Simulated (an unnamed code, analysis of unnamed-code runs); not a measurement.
# H_O in Al2O3 (R-3c), charge +1, part 2 of 2

How does the lattice of Al2O3 (R-3c) respond to H_O at charge +1, and which states lie at the filling edge? The model is a cell of 80 host atoms with 1 O taken out and 1 H put in.

unnamed code; plane-wave PAW DFT, r2SCAN; relaxation and single points of a defect supercell at fixed charge in a uniform background.

So far: Set-up; Geometry, r2SCAN.

## 3. Single point

Level of this step: plane-wave PAW DFT, r2SCAN; single point of a charged defect supercell on the structure relaxed with r2SCAN (unnamed code).

This run also reports how far each state near the gap is spread.

The input, qp1.point/input.yaml:

```yaml
crystal:
  checkpoint: "../qp1.relax_smeared.run"
  host: checkpoint
total_charge: 1
basis:
  ecutwfc: 500
  xc_grid: 2
hamiltonian:
  xc: r2scan
kpoints:
  mp_grid: { grid: [1, 1, 1] }
scf:
  occupations: { method: fermi_dirac, width: 0.01 }
  max_iter: 100
output:
  forces: true
  eigenvalues: true
  charged_corrections:
    epsilon: [3.26, 3.26, 3.22]
    static_epsilon: [9.13, 9.13, 11.02]
    defect_position: [0.528174, 0.375, 0.721826]
  eigenstates: { localisation: true }
  populations: true
  band_densities: [{ bands: [v1, v1] }, { bands: [c1, c1] }]
  write_density: true
  write_potential: true
  volumetric_format: npy
checkpoint:
  read: "../qp1.relax_smeared.run"
  write: "../qp1.point.run"
  compress: false
  write_wavefunctions: false
  write_every: 100000
```

Started as:

```console
dft run input.yaml --threads 4 --pin off --max-ram 14131MiB --backend cpu --events-out ev --progress --plain --runs-dir out
```

Numbers of over 12 decimals in the logs are rounded to 6 here.

Log:

```text
[...]
Warning: the atoms were moved onto the symmetric positions of the space group found under crystal.symmetry.tolerance 1.0e-5 (fractional; [...]
Warning: checkpoint.read: the run can stay near the saved state's solution: 67 site(s) moved relative to the saved geometry (max |Δs| = 5.000e-6 fractional); [...]
crystal.checkpoint: the structure is that of <dir>, a `relax` run, at its step 6: its result, under r2scan at a charge of 1 e; 80 atoms read, 0 with a starting moment; crystal.structure_sha256 for this input is
[...]
Crystal: 80 atoms, lattice volume = 679.633 Å³
Basis set: ecut = 500 eV, 17281 PW (Γ), exchange–correlation on 150×150×150 points (8 copies of the dense FFT grid, shifted against one another)
Bands: 269, of which v1, the nominal top of the filled ones, is band 189 counted from 1 (188 counted from 0)
Symmetry: 2 space group operations
[...]
k-points: 1
[...]
SCF iter   2: F=-44179.721692 eV  HF=-44179.721692 eV  |F-HF|=2.33e-10  |Δ(HF+E_count)|=   1.24e-5  Δρ=7.61e-7  dr2=2.88e-9  dr2_τ=3.31e-10  ethr=2.07e-12  ⟨swp⟩=20.0  Hψ=2170  notcnv=0
SCF 1 converged in 2 iterations: F = -44179.721692 eV  dr2 = 2.88e-9
[...]
SCF converged after 2 iterations
Free energy (F): -44179.721692 eV
[...]
Internal energy: -44179.721692 eV  (E = F + TS)
E sigma→0 (E₀):  -44179.721692 eV
Fermi energy:    10.884596 eV
[...]
--- Forces (eV/Å), atoms counted from 1 ---
  atom   1  Al     0.00009132     0.00034124     0.00015631
  atom   2  Al     0.00001332     0.00033907     0.00026159
  [... 3 atoms left out ...]
  atom   6  O     -0.00007352     0.00107766     0.00055130
  [... 4 atoms left out ...]
  atom  11  Al    -0.00017448     0.00088905    -0.00248198
  [... 1 atom left out ...]
  atom  13  Al     0.00085718     0.00029342     0.00248198
  [... 4 atoms left out ...]
  atom  18  O     -0.00036687    -0.00006770    -0.00041136
  [... 19 atoms left out ...]
  atom  38  O      0.00012480    -0.00035157     0.00041136
  atom  39  O      0.00097005     0.00047516    -0.00055130
  [... 12 atoms left out ...]
  atom  52  Al    -0.00144181    -0.00116126     0.00154132
  [... 4 atoms left out ...]
  atom  57  O     -0.00027880     0.00037376     0.00007935
  [... 2 atoms left out ...]
  atom  60  H      0.00003955     0.00006850    -0.00000000
  [... 13 atoms left out ...]
  atom  74  Al    -0.00028477    -0.00182928    -0.00154132
  [... 6 atoms left out ...]
  max |Σ_I F_I| component: 7.54e-4 eV/Å
[...]
F Makov-Payne    = n/a  (the rows are of the electrons' constant alone; dft place-levels tells what screens the charge)
[...]
--- Band table (eV) ---
[...]
--- Löwdin populations: 80 sites ---
  site symbol       q [e]
     0     Al      1.6374
     1     Al      1.6378
  [... 3 atoms left out ...]
     5      O      6.8260
  [... 4 atoms left out ...]
    10     Al      1.6458
  [... 1 atom left out ...]
    12     Al      1.6458
  [... 4 atoms left out ...]
    17      O      6.8240
  [... 19 atoms left out ...]
    37      O      6.8240
    38      O      6.8260
  [... 12 atoms left out ...]
    51     Al      1.6858
  [... 4 atoms left out ...]
    56      O      6.8350
  [... 2 atoms left out ...]
    59      H      1.2673
  [... 13 atoms left out ...]
    73     Al      1.6858
  [... 6 atoms left out ...]
  spilling = 0.008133 (of n_electrons = 378.000000)
--- Band densities, each state counted as filled ---
  window                                       electrons  max residual (eV)  cut levels
  bands: [v1, v1]                               2.000000             1.3e-9           0
  bands: [c1, c1]                               2.000000             7.1e-5           0
```

The job ended after 13 s (4 threads of Arm Neoverse V1, shared host; peak memory 1.2 GiB).

States next to the filling edge at the first k-point, on the run's own zero (eigenstates.tsv). The participation number counts the atoms that a state is spread over, of 80; bands count from 0.

```csv
spin,band,energy (eV),occupation,participation,largest share on,share
both,183,7.008,2.00,24.4,O10,0.09
both,184,7.009,2.00,32.3,O40,0.08
both,185,7.025,2.00,23.5,O28,0.08
both,186,7.182,2.00,44.7,O49,0.04
both,187,7.183,2.00,46.3,O29,0.04
both,188,7.235,2.00,45.5,O40,0.04
both,189,14.534,0.00,78.8,O25,0.01
both,190,14.719,0.00,7.4,H60,0.29
both,191,15.272,0.00,9.0,H60,0.27
both,192,15.902,0.00,11.1,H60,0.25
both,193,16.961,0.00,60.7,O40,0.03
```

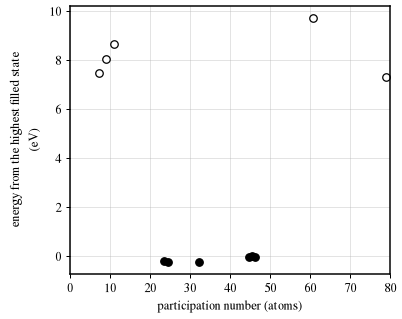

States next to the filling edge at the first k-point: energy against spread. Filled marks are occupied, open marks empty.

Under r2SCAN at the zone centre alone, the highest filled state is spread over 46 of 80 atoms, and the lowest empty one, 7.30 eV above it, is spread over 79 of 80 atoms.

Löwdin populations of the atoms near the centre, and their excess over far atoms of the same element, which can also hold differences between inequivalent host sites (the log counts sites from 0):

| atom | distance from the centre (Å) | electrons | excess |
| --- | --- | --- | --- |
| H60 | 0.11 | 1.267 | - |
| Al74 | 1.96 | 1.686 | 0.049 |
| Al52 | 1.96 | 1.686 | 0.049 |
| Al11 | 2.08 | 1.646 | 0.009 |
| Al13 | 2.08 | 1.646 | 0.009 |
| O39 | 2.47 | 6.826 | -0.007 |
| O6 | 2.47 | 6.826 | -0.007 |
| O38 | 2.59 | 6.824 | -0.009 |

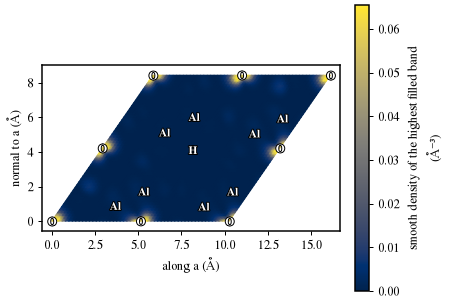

Smooth density of the highest filled band in the ac plane at fractional y = 0.375, through the centre, with atoms of Al and O and H within 0.45 Å of it.

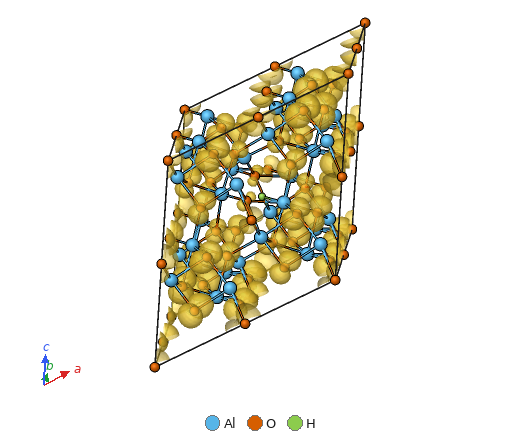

Surface of smooth density of the highest filled band = 0.0085 Å⁻³, which holds about 70 % of the integral of its size. Bonds to atoms that aren't drawn are left out.

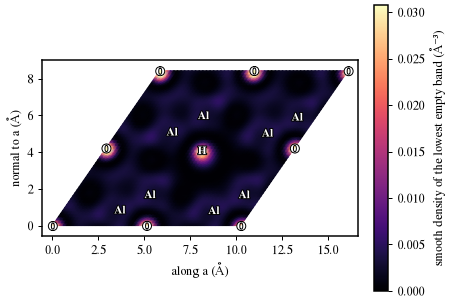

Smooth density of the lowest empty band in the ac plane at fractional y = 0.375, through the centre, with atoms of Al and O and H within 0.45 Å of it.

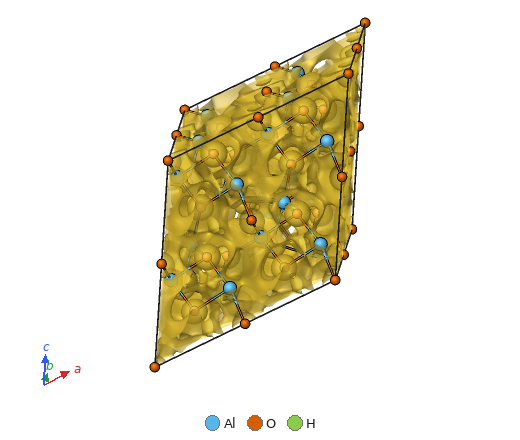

Surface of smooth density of the lowest empty band = 0.0029 Å⁻³, which holds about 70 % of the integral of its size. Bonds to atoms that aren't drawn are left out.

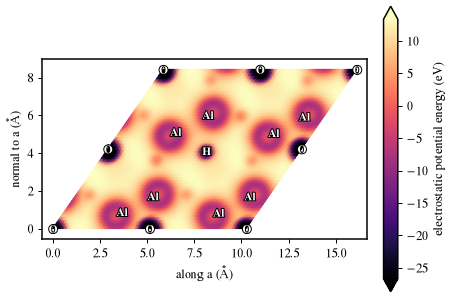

Electrostatic potential energy in the ac plane at fractional y = 0.375, through the centre, with atoms of Al and O and H within 0.45 Å of it. With pseudopotentials it is smooth inside the atoms' cores, unlike the true potential.

From the caveats of place-levels on the r2SCAN run of this state at the zone centre alone, each cut to its opening words:

- charge +1: it parts from the run at its places by a charge that spreads by about 3.3 Å along one vector (1.4 Å or more is wide), by its potential at epsilon [3.26, 3.26, [...]
- charge +1: its only k-point is the zone centre, where a defect's energies can be off by tenths of an eV or more

## 4. What came out

* charge: +1
* total moment: none, the run has no spin polarisation
* energy gained in the first finished relaxation of this state as set up: 2.89 eV, from the randomly displaced start
* largest displacement from the ideal sites: 0.11 Å
* neighbours of H60: Al 1.91, Al 1.91, Al 2.16, Al 2.16, O 2.56, O 2.56, O 2.61, O 2.61 Å
* move of H60 off its site: 0.11 Å
* highest filled state at the first k-point: spread over 46 of 80 atoms
* lowest empty state at the first k-point: 7.30 eV above it, spread over 79 of 80 atoms

In words: At charge +1 the cell relaxes by 2.89 eV from its start (a figure that depends in part on that start) in its first finished relaxation; after the last one (r2SCAN) atoms stand up to 0.11 Å from the ideal sites; at the first k-point the highest filled state is spread over 46 of 80 atoms and the lowest empty one lies 7.30 eV above it. place-levels (r2SCAN) holds charge +1 at 0 μB, and puts (+1/0) at 6.24 eV above the valence top, with a gap of 7.14 eV. The energy fell by 2.890 eV from the randomly displaced start; against the sites as typed, H60 ends farthest off, by 0.11 Å, once the mean shift is taken out. Against a neutral run at the same places, place-levels reads the difference in charge as wide (3.31 Å where it is widest against the cell, wide from 1.36 Å); the carrier so read can be that of either run. Keep in mind: sampling at the zone centre alone can move energies of charged and open-shell states by tenths of an eV or more in cells of this size; r2SCAN makes the gap too small and tends to spread out bound carriers.

[Logs are printed without paths, hosts, clocks, repeated set-up lines and the standing remarks that a program may print on its own settings, such as how far it seeks lower states.]

[Hosts, paths, dates, database ids (printed as entryN), source tags and the programs' standing remarks are cut or masked in the printed files.]

[A defect's name tells the site on which it was built; relaxed atoms can leave that site.]

[For some hosts the program warned that the k-mesh of the response run may be too coarse for force constants and the static dielectric constant; such warnings are not shown here.]
